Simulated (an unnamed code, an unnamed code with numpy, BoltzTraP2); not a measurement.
Below: the hole mobility against temperature of Cu3N, space group Pm-3m.

Method: DFT PBE, scalar-relativistic, plane waves, PAW (unnamed code with numpy post-processing). Settings: masses from DFT PBE, scalar-relativistic, plane waves, PAW, coupling from DFT PBE, scalar-relativistic, plane waves, PAW, ε∞ 13.231, ε static 13.63, LO energy 78.81 meV, effective (Hellwarth-Biaggio B), longitudinal modulus 181.1 GPa, potential reference deepest semicore band, electron DOS mass 0.375 m_e, one valley and band, electron conductivity mass 0.214 m_e, electron valleys or bands 3, hole DOS mass 1.05 m_e, one valley and band, hole conductivity mass 0.779 m_e, hole valleys or bands 3, hole deformation potential 3.87 eV (0.5 at least). The relaxation-time mobilities include in-scattering, computed again from the inputs after a first pass without it. Two models stand side by side: the polaron model dresses the carrier and counts polar modes alone, while the relaxation-time model keeps the bare mass and adds acoustic and impurity scattering, so their mobilities need not agree. Hellwarth's formula also reads low where kT is well under the phonon energy, by about 3kT/2ħω. Semilocal functionals usually give gaps that are too small, and light masses that are too light along with them.

The database entry behind the starting cell differs from later determinations by our own check (0.1 to 0.3 % short, probably kX units), so it need not match the best structure at ambient conditions.

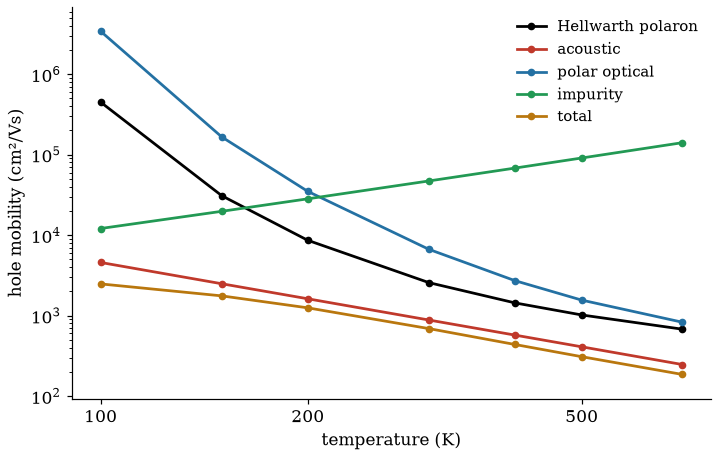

Hole mobility, plotted against temperature.

Q: What does this show?

More phonons scatter more, so the phonon-limited mobility falls as the temperature rises. The hole mobility is 2570 cm²/Vs at 300 K (Hellwarth polaron); 882 cm²/Vs at 300 K (acoustic), going as T^-1.5 above 200 K; 6660 cm²/Vs at 300 K (polar optical).

Measured cost of this study's runs, whether or not they are used above (Cu3N, 4 atoms), all on 2 threads of Arm Neoverse V2, shared host:

| program | run | level | k-mesh | cutoff | dense mesh | runs | wall time |
| --- | --- | --- | --- | --- | --- | --- | --- |
| unnamed code | SCF | PBE | 6×6×6 | 420 eV | – | 1 | 1.3 s |
| unnamed code | cell relaxation | PBE | 10×10×10 | 420 eV | – | 2 | 8.4 to 21 s each |
| unnamed code | SCF, dense-mesh levels and bands, from a saved state | PBE | 10×10×10 | 420 eV | 16×16×16 | 1 | 11 s |
| unnamed code | SCF and states at listed k-points, from a saved state | PBE | 10×10×10 | 420 eV | – | 1 | 9.7 s |
| BoltzTraP2 | BoltzTraP2 interpolation and integration | PBE | – | – | 16×16×16 | 1 | 4.8 s |
| unnamed code | SCF and states at listed k-points | PBE | 8×8×8 | 420 eV | – | 6 | 3.1 to 6.6 s each |
| unnamed code | SCF (altered settings) | PBE | 8×8×8 | 420 eV | – | 3 | 1 to 3.2 s each |
| unnamed code | DFPT phonons | PBE | 10×10×10 | 420 eV | – | 1 | 4.5 min |
| unnamed code | SCF | BLYP | 10×10×10 | 420 eV | – | 1 | 4.5 s |
| unnamed code | SCF, dense-mesh levels and bands, from a saved state | BLYP | 10×10×10 | 420 eV | 16×16×16 | 1 | 11 s |
| unnamed code | SCF and states at listed k-points, from a saved state | BLYP | 10×10×10 | 420 eV | – | 1 | 10 s |
| BoltzTraP2 | BoltzTraP2 interpolation and integration | BLYP | – | – | 16×16×16 | 1 | 4.9 s |

[Hosts, paths, dates, database ids (printed as entryN), source tags and the programs' standing remarks are cut or masked in the printed files.]
